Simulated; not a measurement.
# Bands by layer and vacuum level of monolayer T-CdI2, part 3 of 3

Aim: the bands that angle-resolved photoemission would see on monolayer T-CdI2, and the vacuum level.

DFT, PBEsol, plane-wave PAW, default files, scalar-relativistic (the session's first sound run).

So far, gap on the k-mesh (eV): step 2 (relaxing the atoms) 2.51; step 3 (layer-resolved bands, DOS and potential) 2.51.

### 4. With spin–orbit coupling

This step: DFT, PBEsol, plane-wave PAW, default files, with spin-orbit coupling.

Spin–orbit coupling splits and shifts levels of heavy atoms, so the bands are solved again with spinors.

The input, input.yaml:

```yaml
crystal:
  lattice:
    - [4.2440000002, 0.0, 0.0]
    - [-2.1220000001, 3.6754118138, 0.0]
    - [0.0, 0.0, 18.4185256]
  atoms:
    - { symbol: I, position: [0.3333333333, 0.6666666667, 0.5913984193] }
    - { symbol: Cd, position: [0.0, 0.0, 0.5] }
    - { symbol: I, position: [0.6666666667, 0.3333333333, 0.4086015807] }
kpoints:
  mp_grid: { grid: [6, 6, 1] }
  band_path:
    path:
      - [0.3333333333333, 0.3333333333333, 0.0]
      - [0.0, 0.0, 0.0]
      - [0.5, 0.0, 0.0]
      - [0.3333333333333, 0.3333333333333, 0.0]
    npoints: 20
scf:
  occupations: { method: fermi_dirac, width: 0.02 }
  n_extra_bands: 16
hamiltonian:
  xc: pbesol
  pseudopotentials: { kind: paw_fr }
output:
  forces: true
  write_potential: true
  volumetric_format: []
  fatbands: true
magnetization:
  noncollinear: true
  spin_orbit: true
```

Launch:

```bash
dft run input.yaml --threads 4 --pin off --max-ram 10240MiB --backend cpu --events-out ev --progress --plain --runs-dir out
```

Numbers of over 12 decimals in the logs are rounded to 6 here.

Log:

```text
[...]
non-collinear run that drives no moment, with spin-orbit: no starting moment large enough to seed its density (crystal.atoms[].spin), no starting occupations that ask for one, no magnetisation constraint and no magnetic field, so the semilocal B_xc is pinned to zero
Crystal: 3 atoms, lattice volume = 287.300 Å³
Basis set: ecut = 420 eV, 5563 PW (Γ), exchange–correlation on 60×60×250 points (8 copies of the dense FFT grid, shifted against one another)
Bands: 70, of which v1, the nominal top of the filled ones, is band 54 counted from 1 (53 counted from 0)
Symmetry: 12 space group operations + 12 with time reversal
[...]
k-points: 7 of 36
Projection manifold: j_resolved (fully-relativistic pseudo-atomic orbitals)
[...]
SCF iter   1: F=—  HF=-23059.217630 eV  |F-HF|=—  |Δ(HF+E_count)|=         —  Δρ=1.19e-2  dr2=1.01e0  dr2_m=0.00e0 (ungated)  ethr=1.97e-3  |M|=0.00e0 ∫|m|=0.00e0 μB  |m|>n=0.0e0 m-floor=0.0e0 τ_xc=0.0e0  β_m=0.30  ⟨swp⟩=3.7  Hψ=1847  notcnv=0
[...]
spin=Noncollinear: Resta preconditioning applied to the charge; magnetization (m_x, m_y, m_z) channels mix plain (no charge-response kernel on spin).
SCF iter   2: F=—  HF=-23058.965620 eV  |F-HF|=—  |Δ(HF+E_count)|=   2.52e-1  Δρ=7.16e-3  dr2=2.52e-1  dr2_m=0.00e0 (ungated)  ethr=1.86e-3  |M|=0.00e0 ∫|m|=0.00e0 μB  |m|>n=0.0e0 m-floor=0.0e0 τ_xc=0.0e0  β_m=0.44  ⟨swp⟩=3.1  Hψ=362  notcnv=0
[...]
SCF iter   8: F=-23058.889862 eV  HF=-23058.889862 eV  |F-HF|=6.70e-9  |Δ(HF+E_count)|=   1.12e-7  Δρ=1.29e-6  dr2=4.33e-9  dr2_m=0.00e0 (ungated)  ethr=1.85e-10  |M|=0.00e0 ∫|m|=0.00e0 μB  |m|>n=0.0e0 m-floor=0.0e0 τ_xc=0.0e0  ⟨swp⟩=18.7  Hψ=1962  notcnv=0
SCF 1 converged in 8 iterations: F = -23058.889862 eV  dr2 = 4.33e-9
[...]
SCF converged after 8 iterations
Magnetization: |M| = 0.0000 μB,  M = (+0.0000, +0.0000, +0.0000) μB
Absolute magnetization: 0.0000 μB (∫|m|)
  site 0: m = (+0.0000, +0.0000, +0.0000) μB, |m| = 0.0000 μB  (R = 1.23 Å)
  site 1: m = (+0.0000, +0.0000, +0.0000) μB, |m| = 0.0000 μB  (R = 1.23 Å)
  site 2: m = (+0.0000, +0.0000, +0.0000) μB, |m| = 0.0000 μB  (R = 1.23 Å)
Free energy (F): -23058.889862 eV
[...]
Internal energy: -23058.889862 eV  (E = F + TS)
E sigma→0 (E₀):  -23058.889862 eV
Fermi energy:    -0.294222 eV
[...]
--- Forces (eV/Å), atoms counted from 1 ---
  atom   1  I     -0.00000000     0.00000000     0.05675201
  atom   2  Cd     0.00000000     0.00000000     0.00000000
  atom   3  I      0.00000000    -0.00000000    -0.05675201
  max |Σ_I F_I| component: 0.00e0 eV/Å
--- Band table (eV; the first three rows and the last of 7) ---
  k-point 0: bands = [... 50 lower, -1.6661, -1.6661, -1.3741, -1.3741, 1.2303, 1.2303, 2.6743, 2.6743, ... 12 higher]
  k-point 1: bands = [... 50 lower, -2.0864, -2.0864, -1.6093, -1.6093, 1.7333, 1.7333, 3.3401, 3.3401, ... 12 higher]
  k-point 2: bands = [... 50 lower, -2.3437, -2.3437, -1.6614, -1.6614, 1.2172, 1.2172, 3.4538, 3.4538, ... 12 higher]
  k-point 6: bands = [... 50 lower, -2.3286, -2.3286, -2.1577, -2.1577, 1.5081, 1.5081, 4.4716, 4.4716, ... 12 higher]
```

Wall time 55 s (4 threads of Intel Xeon Platinum 8488C (Sapphire Rapids), shared host); peak memory 1.9 GiB.

This step gave:

```
free energy                                                         : -23058.8899 eV
Fermi energy                                                        : -0.2942 eV
gap on the k-mesh                                                   : 2.182 eV
gap on the path                                                     : 2.182 eV
least direct gap on the path                                        : 2.486 eV
valence top on path                                                 : 0 eV
ionisation potential, upper face                                    : 5.988 eV
upper vacuum level less the lowest empty level (Kohn–Sham affinity) : 3.807 eV
ionisation potential, lower face                                    : 5.988 eV
```

Electronic bands along the path, in eV, zero at the valence-band maximum; v1 is the highest filled band, c1 the lowest empty one:

| point | v4 | v3 | v2 | v1 | c1 | c2 |
| --- | --- | --- | --- | --- | --- | --- |
| K | -0.95 | -0.95 | -0.78 | -0.78 | 2.88 | 2.88 |
| Γ | -0.29 | -0.29 | 0.00 | 0.00 | 2.60 | 2.60 |
| M | -1.03 | -1.03 | -0.30 | -0.30 | 2.18 | 2.18 |
| K | -0.95 | -0.95 | -0.78 | -0.78 | 2.88 | 2.88 |

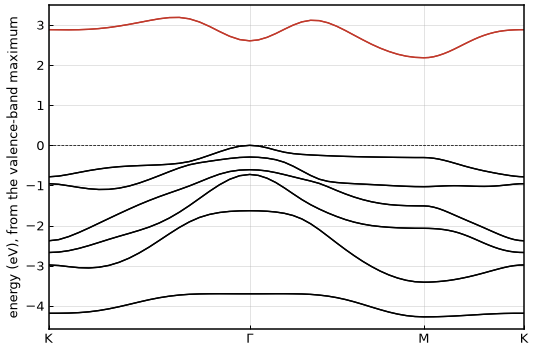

Electronic bands along the path; lines of filled and empty bands in two colours.

Side by side:

| quantity | this run | base run | difference |
| --- | --- | --- | --- |
| ionisation potential, upper face (eV) | 5.9882 | 6.3453 | -0.357 |
| upper vacuum level less the lowest empty level (Kohn–Sham affinity) (eV) | 3.8065 | 3.8394 | -0.0329 |
| gap on the k-mesh (eV) | 2.1817 | 2.5059 | -0.324 |

One result that differs is the gap on the k-mesh, 2.18 eV against 2.51 eV.

### 5. Other settings

This step: DFT, PBEsol, plane-wave PAW, default files, with spin-orbit coupling; changed: hamiltonian.pseudopotentials = {"kind": "paw_fr"}, magnetization = {"noncollinear": true, "spin_orbit": true}, scf.convergence.dr2_threshold = 1e-05, scf.algorithm = "density_mixing".

Other settings are tried.

input.yaml, the sections that differ from step 4:

```yaml
kpoints:
  mp_grid: { grid: [6, 6, 1] }
scf:
  occupations: { method: fermi_dirac, width: 0.02 }
  n_extra_bands: 8
  convergence: { dr2_threshold: 1.0e-05 }
  algorithm: density_mixing
output:
  forces: true
  write_potential: true
  volumetric_format: []
  dos:
    projected: true
    de: 0.05
    e_range: [-30, 12]
    method: { smearing: { sigma: 0.12, scheme: gaussian } }
# crystal, hamiltonian, magnetization: as in step 4
```

Log:

```text
Warning: scf.convergence.dr2_threshold = 1e-5 eV is looser than this run's default, which is 1e-7 eV or tighter. The error in the forces grows as the threshold's square root, so leave the key out unless less accurate forces are enough
[...]
Crystal: 3 atoms, lattice volume = 287.300 Å³
Basis set: ecut = 420 eV, 5563 PW (Γ), exchange–correlation on 60×60×250 points (8 copies of the dense FFT grid, shifted against one another)
Bands: 62, of which v1, the nominal top of the filled ones, is band 54 counted from 1 (53 counted from 0)
Symmetry: 12 space group operations + 12 with time reversal
[...]
k-points: 7 of 36
Projection manifold: j_resolved (fully-relativistic pseudo-atomic orbitals)
[...]
SCF iter   6: F=-23058.889862 eV  HF=-23058.889862 eV  |F-HF|=1.36e-7  |Δ(HF+E_count)|=   8.68e-6  Δρ=2.07e-5  dr2=1.24e-6  dr2_m=0.00e0 (ungated)  ethr=1.85e-8  |M|=0.00e0 ∫|m|=0.00e0 μB  |m|>n=0.0e0 m-floor=0.0e0 τ_xc=0.0e0  ⟨swp⟩=22.1  Hψ=2247  notcnv=0
SCF 1 converged in 6 iterations: F = -23058.889862 eV  dr2 = 1.24e-6
[...]
WARN: The input density's exchange-correlation potential varies sharply where the density is thin. Do not read a vacuum level from v_tot or v_xc, or from such a field of the output density. On a cell that repeats whose density bears no net charge and no dipole along the vacuum's axis use v_es (v_loc + v_h of the components); under efield.dipole_correction with no amplitude use v_es + v_field, which holds any external [...]
SCF converged after 6 iterations
Magnetization: |M| = 0.0000 μB,  M = (+0.0000, +0.0000, +0.0000) μB
Absolute magnetization: 0.0000 μB (∫|m|)
  site 0: m = (+0.0000, +0.0000, +0.0000) μB, |m| = 0.0000 μB  (R = 1.23 Å)
  site 1: m = (+0.0000, +0.0000, +0.0000) μB, |m| = 0.0000 μB  (R = 1.23 Å)
  site 2: m = (+0.0000, +0.0000, +0.0000) μB, |m| = 0.0000 μB  (R = 1.23 Å)
Free energy (F): -23058.889862 eV
[...]
Internal energy: -23058.889862 eV  (E = F + TS)
E sigma→0 (E₀):  -23058.889862 eV
Fermi energy:    -0.295312 eV
[...]
--- Forces (eV/Å), atoms counted from 1 ---
  atom   1  I      0.00000000     0.00000000     0.05667121
  atom   2  Cd     0.00000000     0.00000000     0.00000000
  atom   3  I      0.00000000    -0.00000000    -0.05667121
  max |Σ_I F_I| component: 1.39e-17 eV/Å
--- Band table (eV; the first three rows and the last of 7) ---
  k-point 0: bands = [... 50 lower, -1.6671, -1.6671, -1.3751, -1.3751, 1.2291, 1.2291, 2.6730, 2.6730, ... 4 higher]
  k-point 1: bands = [... 50 lower, -2.0874, -2.0874, -1.6102, -1.6102, 1.7321, 1.7321, 3.3390, 3.3390, ... 4 higher]
  k-point 2: bands = [... 50 lower, -2.3447, -2.3447, -1.6624, -1.6624, 1.2160, 1.2160, 3.4526, 3.4526, ... 4 higher]
  k-point 6: bands = [... 50 lower, -2.3295, -2.3295, -2.1586, -2.1586, 1.5070, 1.5070, 4.4705, 4.4705, ... 4 higher]
```

Wall time 5.3 s (4 threads); peak memory 1.3 GiB; 20 s of CPU time.

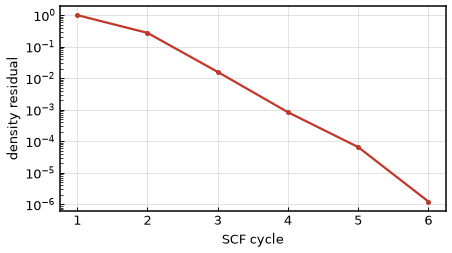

Residual by cycle in this run.

The run finished with changed settings (hamiltonian.pseudopotentials = {"kind": "paw_fr"}, magnetization, scf.convergence.dr2_threshold = 1e-05 and scf.algorithm = "density_mixing"); it serves as a test.

Side by side:

| quantity | this run | sound run | difference |
| --- | --- | --- | --- |
| Fermi energy (eV) | -0.29531 | -0.46577 | 0.170 |
| gap on the k-mesh (eV) | 2.1815 | 2.5059 | -0.324 |
| share of occupied states in no projected shell (of the occupied states in the window) | 0.0097 | 0.0096 | 1.0e-4 |
| ionisation potential, upper face (eV) | 5.9897 | 6.3453 | -0.356 |
| upper vacuum level less the lowest empty level (Kohn–Sham affinity) (eV) | 3.8082 | 3.8394 | -0.0312 |
| ionisation potential, lower face (eV) | 5.9897 | 6.3453 | -0.356 |

The two runs differ clearly in the gap on the k-mesh: 2.18 eV against 2.51 eV.

### 6. What came out

```yaml
ionisation_potential: 6.35 eV
electron_affinity_kohn_sham: 3.84 eV
```

In words: The valence top of monolayer T-CdI2 lies 6.35 eV below the vacuum and the lowest empty level 3.84 eV without spin–orbit coupling (5.99 and 3.81 eV with it). The gap on the path is indirect, from a point between Γ and M to M; with spin–orbit coupling it is indirect, from Γ to M, 2.18 eV. At 21.2 eV the valence spectrum has its highest listed peaks within 9.95 eV at 0.5 eV (I 5p), 1.5 eV (I 5p), 2.6 eV (I 5p) and 7.3 eV (Cd 4d). At 1486.7 eV the valence spectrum has its highest listed peak within 13 eV at 7.3 eV (Cd 4d). The shell named is the one with most of the intensity, cross sections included, not always the one with most states there. In the main run, from 1486.7 eV towards hard X-rays the I 5s share grows by 15 points, as its cross section falls more slowly with photon energy than those of the shells it gains on. With spin-orbit coupling on, the ionisation potential moves from 6.35 to 5.99 eV. The in-plane lattice is the parent's, not this functional's own, and band edges are sensitive to such strain. Semilocal functionals put filled localised shells such as Cd 4d too near the top of the filled states. The affinity uses the Kohn–Sham gap, which is too small, so the true affinity is lower and the true ionisation potential usually higher.

[Logs are printed without paths, hosts, clocks, repeated set-up lines and the standing remarks that a program may print on its own settings, such as how far it seeks lower states.]

[Hosts, paths, dates, database ids (printed as entryN), source tags and the programs' standing remarks are cut or masked in the printed files.]

[Maps of the electrostatic potential energy from the program leave out the sawtooth potential of an applied field or a dipole correction, so their vacuum need not be flat; work functions include it.]
